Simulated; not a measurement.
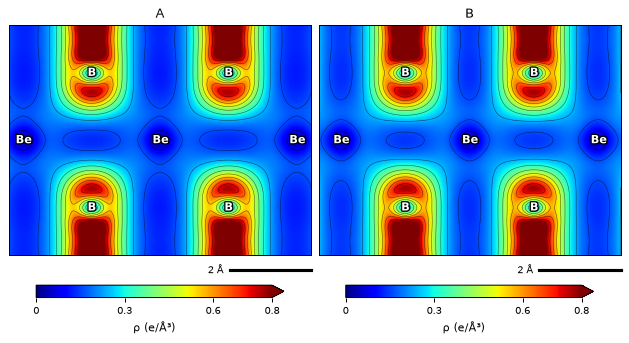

BeB2. The valence pseudo-density of two cells that differ in size and shape, on the (110) plane of each (indices in the axes of the calculation cell), at one length scale and on one colour scale: A has 8.0 Å³ an atom and B 7.6.

Level of theory: DFT LDA+D3(BJ), scalar-relativistic, plane waves, PAW.

In a PAW calculation such maps are meaningful between the atoms, not at the nuclei.

What does the compression do to the bonding and the properties?

Answer. From the larger cell to the smaller, Be–B goes from 2.37 to 2.30 Å, and the density at its midpoint from 0.26 to 0.29 e/Å³; the pressure goes from −16 to −13 GPa.

Cost: of two timed runs behind this (LDA+D3(BJ) single point), the shorter needed 7.3 s of wall time and the longer 7.7 s, on one thread of Arm Neoverse N1. Shared hosts; development build.
